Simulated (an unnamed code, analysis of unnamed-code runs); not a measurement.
# Charge state 0 of V_O (site 2) in TiAl2O5 (Cmcm), part 2 of 2

Wanted: the geometry of V_O (site 2) at charge 0 in TiAl2O5 (Cmcm), and the states that it brings. We take a cell of 128 host atoms with 1 O taken out.

unnamed code; plane-wave PAW DFT, PBEsol; relaxation and single points of a defect supercell.

So far: The starting structure; Relaxation, PBEsol.

### Step 2. Relaxation, PBEsol (continued)

Level of this step: plane-wave PAW DFT, PBEsol; relaxation of all atoms of a defect supercell (unnamed code).

The steps of the relaxation:

```csv
step,energy less that of the first step (eV),largest force component (eV/Å)
1,0.0000,2.1261
2,-1.2034,0.8918
3,-1.7777,0.1513
4,-1.7885,0.0681
5,-1.7904,0.0131
6,-1.7905,0.0057
```

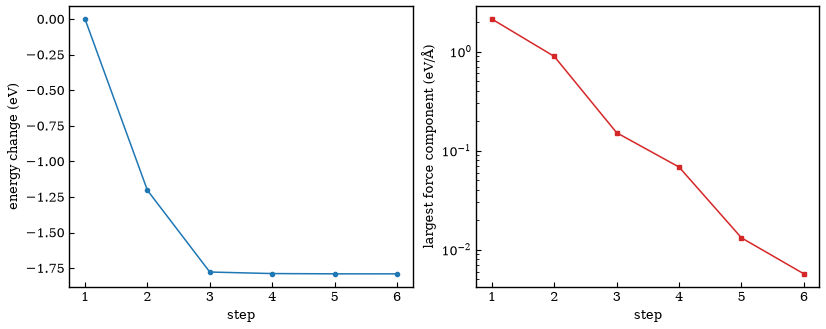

Energy and largest force along the relaxation.

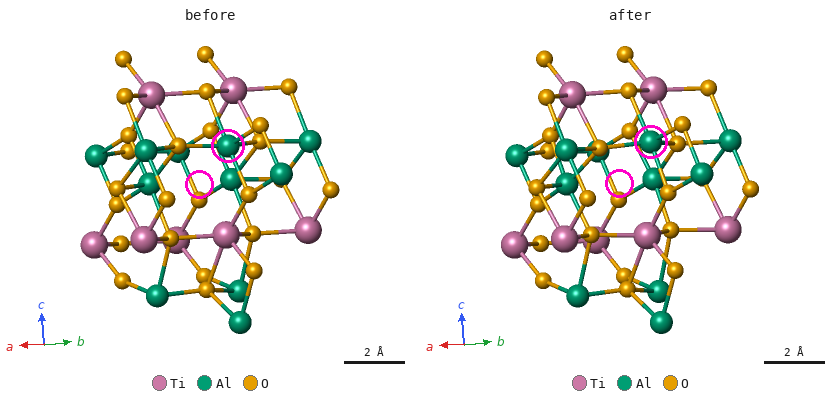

Before and after: the atoms that start within 5 Å of the centre. Al85, which moves most, is ringed if it is among them. A ring with no atom in it marks the empty centre.

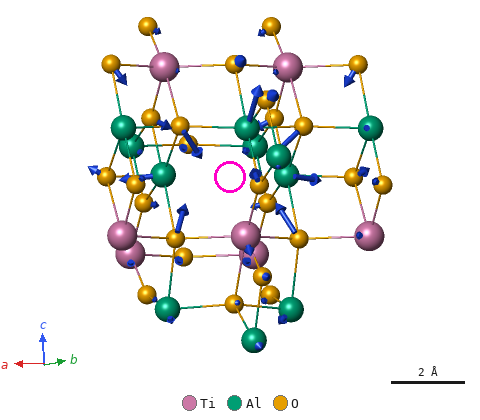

Displacements in the relaxation from the typed sites near the centre, exaggerated; the longest in the cell stands for 0.16 Å. A ring marks the centre wherever it is empty.

The atoms that moved most (Å, from the sites as typed, ahead of the random displacement):

```csv
atom,dx,dy,dz,length
Al85,0.003,-0.118,0.112,0.163
O57,-0.087,0.083,-0.092,0.151
O89,0.086,0.067,-0.089,0.141
O61,-0.050,0.052,0.111,0.133
Al54,0.115,0.049,-0.010,0.126
O92,0.046,0.038,0.105,0.121
Al86,-0.114,0.032,-0.011,0.119
Ti66,-0.001,-0.082,0.027,0.086
```

The largest force component ends at 0.0057 eV/Å, within the tolerance of 0.01 eV/Å. The energy fell by 1.79 eV, counted from the randomly displaced start.

Neighbours of the ideal centre at the end:

```
atom  distance (Å)
Al86         1.977
Al54         1.979
Al85         2.159
Ti81         2.177
 O57         2.354
 O89         2.366
 O61         2.442
 O92         2.453
 O94         2.490
```

### Step 3. Levels and charges at this geometry

This run also reports how far each state near the gap is spread, and the spin density at the nuclei.

q0_M2.point/input.yaml

```yaml
crystal:
  checkpoint: "../q0_M2.relax_smeared.run"
  host: checkpoint
basis:
  ecutwfc: 420
  xc_grid: 2
hamiltonian:
  xc: pbesol
kpoints:
  mp_grid: { grid: [1, 1, 1] }
magnetization:
  spin_polarized: true
  initial_magnetization: 2
  spin_locking: { lock_magnetization: hard }
scf:
  occupations: { method: fermi_dirac, width: 0.01 }
  max_iter: 100
output:
  forces: true
  eigenvalues: true
  charged_corrections:
    epsilon: [4.04, 4.01, 4.42]
    static_epsilon: [10.47, 9.5, 23.16]
    defect_position: [0.546912, 0.687649, 0.433257]
  eigenstates: { localisation: true }
  populations: true
  efg: {}
  band_densities: [{ bands: [v1, v1] }, { bands: [c1, c1] }]
  write_density: true
  write_potential: true
  volumetric_format: npy
checkpoint:
  read: "../q0_M2.relax_smeared.run"
  write: "../q0_M2.point.run"
  compress: false
  write_wavefunctions: false
  write_every: 100000
```

The run is started by

```
$ dft run input.yaml --threads 4 --pin off --max-ram 7536MiB --backend cpu --events-out ev --progress --plain --runs-dir out
```

Numbers of over 12 decimals in the logs are rounded to 6 here.

Output:

```text
[...]
crystal.checkpoint: the structure is that of <dir>, a `relax` run, at its step 6: its result, under pbesol at a charge of 0 e; 127 atoms read, 0 with a starting moment; crystal.structure_sha256 for this input is
[...]
Crystal: 127 atoms, lattice volume = 1300.971 Å³
Basis set: ecut = 420 eV, 25385 PW (Γ), exchange–correlation on 200×144×144 points (8 copies of the dense FFT grid, shifted against one another)
Bands: 509, of which v1, the nominal top of the filled ones, is band 381 counted from 1 (380 counted from 0)
Symmetry: 1 space group operations
[...]
k-points: 1
[...]
Stability of the state it starts from, as read at its close in the collinear treatment: not read negative (Ritz values of 1 − χ₀K, real part plus size of imaginary part, from 1.1 to 1.3, by its mixing steps under no symmetry); [...]
Starting moments: Σ|m| = 2 μB on 127 of 127 sites; this step starts from the density that it was given
[...]
SCF iter   1: F=—  HF=-100860.886570 eV  |F-HF|=—  |Δ(HF+E_count)|=         —  Δρ=4.98e-7 (↑4.98e-7 ↓3.82e-7)  dr2=9.82e-9  dr2_m=3.57e-10  M=2.000 μB ∫|m|=2.241 μB  β_m=0.30  ethr=4.06e-12  ⟨swp⟩=4.0  Hψ=2531  notcnv=0
[...]
SCF iter   2: F=-100860.886570 eV  HF=-100860.886570 eV  |F-HF|=2.11e-9  |Δ(HF+E_count)|=   1.28e-9  Δρ=2.92e-7 (↑2.92e-7 ↓2.74e-7)  dr2=3.88e-9  dr2_m=9.60e-11  M=2.000 μB ∫|m|=2.241 μB  ethr=1.29e-12  ⟨swp⟩=6.0  Hψ=4152  notcnv=0
SCF 1 converged in 2 iterations: F = -100860.886570 eV  dr2 = 3.88e-9
[...]
SCF converged after 2 iterations
[...]
Magnetization: 2.0000 μB (382.0000 up, 380.0000 down)
Absolute magnetization: 2.2411 μB (∫|ρ↑−ρ↓|, with the PAW one-centre terms)
[...]
Per-site moments (μB) at R_I (Å): [(0.035324, 0.757138), (0.035519, 0.754987), (0.000117572, 0.755579), [... 124 left out ...]
Free energy (F): -100860.886570 eV
[...]
Internal energy: -100860.886562 eV  (E = F + TS)
E sigma→0 (E₀):  -100860.886566 eV
Entropy (-TS):   -0.000007 eV (-0.000 meV/atom)
Fermi energy:    9.896413 (↑ 9.924495, ↓ 8.370988) eV
[...]
--- Forces (eV/Å), atoms counted from 1 ---
  atom   1  Ti    -0.00287037    -0.00007565     0.00028174
  atom   2  Ti     0.00442495    -0.00069157    -0.00041373
  [... 51 atoms left out ...]
  atom  54  Al     0.00016227    -0.00009587     0.00060084
  [... 2 atoms left out ...]
  atom  57  O     -0.00070881     0.00047951    -0.00073367
  [... 3 atoms left out ...]
  atom  61  O     -0.00009153     0.00075695     0.00000897
  [... 19 atoms left out ...]
  atom  81  Ti     0.00061178    -0.00138978    -0.00143127
  [... 3 atoms left out ...]
  atom  85  Al     0.00045560    -0.00050181     0.00069696
  atom  86  Al    -0.00266567    -0.00055027     0.00129062
  [... 2 atoms left out ...]
  atom  89  O      0.00019246     0.00014513     0.00054194
  [... 2 atoms left out ...]
  atom  92  O      0.00089137     0.00012598     0.00091755
  [... 1 atom left out ...]
  atom  94  O     -0.00086472     0.00001279     0.00053574
  atom  95  O     -0.00027925     0.00035605    -0.00005662
  [... 32 atoms left out ...]
  max |Σ_I F_I| component: 1.24e-5 eV/Å
--- PAW observables at the nuclei: V_zz in 10²¹ V/m², potentials from the cell's mean, atoms counted from 1 ---
  [... 106 lines on atoms farther from the defect left out ...]
  atom  54  Al V_zz =    +1.943109   η = 0.9890   by run symmetry: allowed
            electrostatic potential = -1229.668341 V   contact ρ = 10037.761198 e/Å³   contact ρ_s (e/Å³): all electrons +0.527477, valence +0.537790
  [... 4 lines on atoms farther from the defect left out ...]
  atom  57  O  V_zz =    +3.136799   η = 0.9668   by run symmetry: allowed
[...]
atom  61  O  V_zz =    -3.128327   η = 0.6633   by run symmetry: allowed
[...]
atom  81  Ti V_zz =    -3.462306   η = 0.5052   by run symmetry: allowed
[...]
atom  85  Al V_zz =    +1.456832   η = 0.9280   by run symmetry: allowed
[...]
atom  86  Al V_zz =    -1.889920   η = 0.9951   by run symmetry: allowed
[...]
atom  89  O  V_zz =    +3.161950   η = 0.9532   by run symmetry: allowed
[...]
atom  92  O  V_zz =    -3.125165   η = 0.6546   by run symmetry: allowed
[...]
atom  94  O  V_zz =    +2.358639   η = 0.7778   by run symmetry: allowed
[...]
atom  95  O  V_zz =    +0.971539   η = 0.4379   by run symmetry: allowed
[...]
--- Band table (eV) ---
[...]
--- Löwdin populations: 127 sites ---
  site symbol       q [e]    m [muB]
     0     Ti     10.5825     0.0547
     1     Ti     10.5846     0.0553
  [... 51 atoms left out ...]
    53     Al      1.8674     0.1567
  [... 2 atoms left out ...]
    56      O      6.7858     0.0235
  [... 3 atoms left out ...]
    60      O      6.6670     0.0069
  [... 19 atoms left out ...]
    80     Ti     10.6533     0.2466
  [... 3 atoms left out ...]
    84     Al      1.7970     0.0542
    85     Al      1.8727     0.1639
  [... 2 atoms left out ...]
    88      O      6.7855     0.0242
  [... 2 atoms left out ...]
    91      O      6.6667     0.0083
  [... 1 atom left out ...]
    93      O      6.6783     0.0172
    94      O      6.6831    -0.0007
  [... 32 atoms left out ...]
  spilling = 0.006276 (of n_electrons = 762.000000)
--- Band densities, each state counted as filled ---
  window                                       electrons  max residual (eV)  cut levels
  bands: [v1, v1]                    1.000000 + 1.000000             1.7e-5           0
  bands: [c1, c1]                    1.000000 + 1.000000             2.7e-5           0
```

Run time: 46 s. Hardware: 4 threads of Intel Xeon Platinum 8259CL at 2.50GHz (Skylake/Cascade Lake), shared host; peak memory 3.6 GiB.

States next to the filling edge at the first k-point, on the run's own zero (eigenstates.tsv). The participation number counts the atoms that a state is spread over, of 127; bands count from 0.

| spin | band | energy (eV) | occupation | participation | largest share on | share |
| --- | --- | --- | --- | --- | --- | --- |
| down | 374 | 6.393 | 1.00 | 42.6 | O75 | 0.06 |
| down | 375 | 6.398 | 1.00 | 42.6 | O103 | 0.04 |
| down | 376 | 6.451 | 1.00 | 46.6 | O11 | 0.04 |
| down | 377 | 6.508 | 1.00 | 52.5 | O44 | 0.05 |
| down | 378 | 6.537 | 1.00 | 42.8 | O106 | 0.05 |
| down | 379 | 6.770 | 1.00 | 61.6 | O11 | 0.03 |
| down | 380 | 9.973 | 0.00 | 24.7 | Ti66 | 0.06 |
| down | 381 | 9.998 | 0.00 | 20.7 | Ti81 | 0.13 |
| down | 382 | 10.114 | 0.00 | 22.9 | Ti82 | 0.09 |
| down | 383 | 10.142 | 0.00 | 20.1 | Ti49 | 0.12 |
| down | 384 | 10.177 | 0.00 | 25.2 | Ti65 | 0.08 |
| up | 376 | 6.448 | 1.00 | 46.4 | O11 | 0.04 |
| up | 377 | 6.506 | 1.00 | 51.9 | O44 | 0.05 |
| up | 378 | 6.535 | 1.00 | 42.7 | O106 | 0.05 |
| up | 379 | 6.770 | 1.00 | 61.3 | O11 | 0.03 |
| up | 380 | 9.302 | 1.00 | 13.6 | Ti81 | 0.17 |
| up | 381 | 9.821 | 1.00 | 24.6 | Ti50 | 0.06 |
| up | 382 | 10.030 | 0.00 | 17.7 | Ti50 | 0.10 |
| up | 383 | 10.048 | 0.00 | 20.2 | Ti82 | 0.11 |
| up | 384 | 10.070 | 0.00 | 22.5 | Ti49 | 0.10 |
| up | 385 | 10.075 | 0.00 | 18.0 | Ti66 | 0.13 |
| up | 386 | 10.086 | 0.00 | 23.7 | Ti66 | 0.09 |

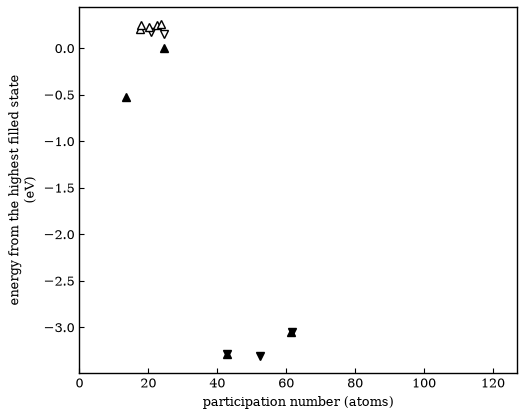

States next to the filling edge at the first k-point: energy against spread. Filled marks are occupied, open marks empty; triangles up and down are the spins.

Under PBEsol at the zone centre alone, the highest filled state is spin up, spread over 25 of 127 atoms, and the lowest empty one, 0.15 eV above it, is spin down, spread over 25 of 127 atoms.

Valence electrons by atom (Löwdin), nearest atoms first, with the excess over far atoms of the same element, which can also hold differences between inequivalent host sites (the log counts sites from 0):

```
atom  distance from the centre (Å)  electrons  excess
Al86                          1.98      1.873   0.093
Al54                          1.98      1.867   0.088
Al85                          2.16      1.797   0.018
Ti81                          2.18     10.653   0.070
 O57                          2.35      6.786   0.066
 O89                          2.37      6.785   0.066
 O61                          2.44      6.667  -0.053
 O92                          2.45      6.667  -0.053
```

The largest moments in the atoms' spheres: Ti81 0.12, Ti82 0.08, Ti50 0.08, Ti49 0.07, Ti112 0.07, Ti65 0.06 μB.

Isotropic hyperfine couplings from the contact spin densities (Fermi contact term with core polarisation, no dipolar part), the largest:

| atom | isotope | distance from the centre (Å) | contact spin density (e/Å³) | A (MHz) |
| --- | --- | --- | --- | --- |
| Al86 | 27Al | 1.98 | 0.587 | 50.7 |
| Al54 | 27Al | 1.98 | 0.527 | 45.6 |
| O57 | 17O | 2.35 | 0.325 | -14.6 |
| O89 | 17O | 2.37 | 0.319 | -14.3 |
| O92 | 17O | 2.45 | 0.253 | -11.4 |
| O61 | 17O | 2.44 | 0.233 | -10.5 |
| O90 | 17O | 3.96 | 0.214 | -9.6 |
| Al68 | 27Al | 5.61 | 0.107 | 9.2 |
| Al70 | 27Al | 4.25 | 0.0900 | 7.8 |
| O79 | 17O | 2.85 | 0.123 | -5.5 |

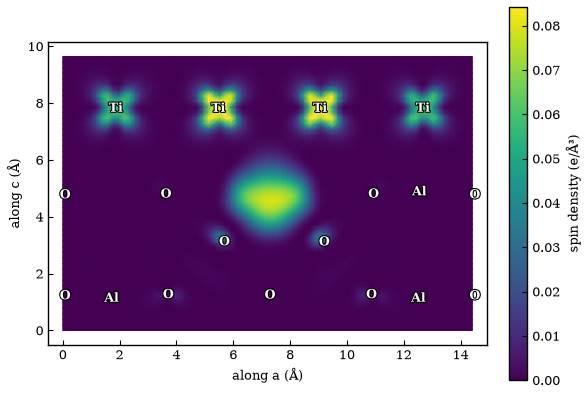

Spin density in the ac plane at fractional y = 0.688, through the centre, with atoms of Ti and Al and O within 0.45 Å of it.

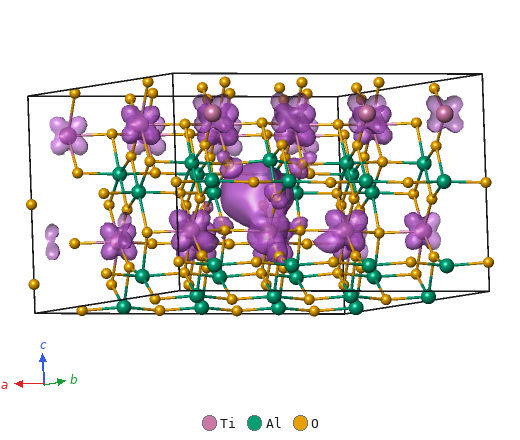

Surface of spin density = 0.0093 e/Å³, which holds about 70 % of the integral of its size. Bonds to atoms that aren't drawn are left out.

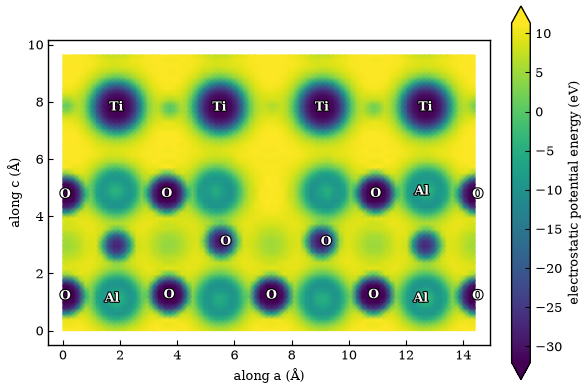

Electrostatic potential energy in the ac plane at fractional y = 0.688, through the centre, with atoms of Ti and Al and O within 0.45 Å of it. With pseudopotentials it is smooth inside the atoms' cores, unlike the true potential.

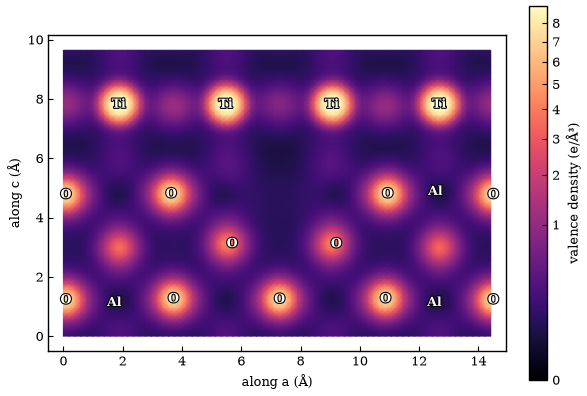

Valence density in the ac plane at fractional y = 0.688, through the centre, with atoms of Ti and Al and O within 0.45 Å of it. It is the smooth field of the valence electrons, not physical close to the nuclei. The colour scale is stretched toward low values.

From the caveats of place-levels on the PBEsol run of this state at the zone centre alone, each cut to its opening words:

- charge 0 (2 μB): its only k-point is the zone centre, where a defect's energies can be off by tenths of an eV or more
- charge 0 (2 μB): flagged: stability check not made

### Step 4. Results

```json
{
 "charge": "0",
 "total moment": "2.00 μB, locked in the input",
 "energy over the lowest state of this charge, uncorrected": "0.18 eV",
 "energy gained in the first finished relaxation of this state as set up": "1.79 eV, from the randomly displaced start",
 "largest displacement from the ideal sites": "0.16 Å",
 "atoms nearest to the centre": "Al 1.98, Al 1.98, Al 2.16, Ti 2.18, O 2.35, O 2.37 Å",
 "highest filled state at the first k-point": "spin up, spread over 25 of 127 atoms",
 "lowest empty state at the first k-point": "0.15 eV above it, spin down, spread over 25 of 127 atoms"
}
```

At charge 0 the cell relaxes by 1.79 eV from its start (a figure that depends in part on that start) in its first finished relaxation; after the last one (PBEsol) atoms stand up to 0.16 Å from the ideal sites; at the first k-point the highest filled state is spread over 25 of 127 atoms and the lowest empty one lies 0.15 eV above it. place-levels (PBEsol) holds charge 0 at 0 μB (lowest) and 2 μB (0.18 eV over the lowest), and puts (+1/0) at 2.75 eV above the valence top, with a gap of 3.02 eV. Another run of this charge, with another spin or start, lies 0.18 eV lower under PBEsol at the zone centre alone, a margin that sampling or further relaxation can turn. The energy fell by 1.791 eV from the randomly displaced start; against the sites as typed, Al85 ends farthest off, by 0.16 Å. Under PBEsol the spin or a carrier reads as spread out; as far as it is, those hyperfine couplings shrink as the cell grows and aren't those of a centre alone. What this leaves open: sampling at the zone centre alone can move energies of charged and open-shell states by tenths of an eV or more in cells of this size; PBEsol makes the gap too small and tends to spread out bound carriers.

[Logs are printed without paths, hosts, clocks, repeated set-up lines and the standing remarks that a program may print on its own settings, such as how far it seeks lower states.]

[Hosts, paths, dates, database ids (printed as entryN), source tags and the programs' standing remarks are cut or masked in the printed files.]

[A defect's name tells the site on which it was built; relaxed atoms can leave that site.]

[For some hosts the program warned that the k-mesh of the response run may be too coarse for force constants and the static dielectric constant; such warnings are not shown here.]
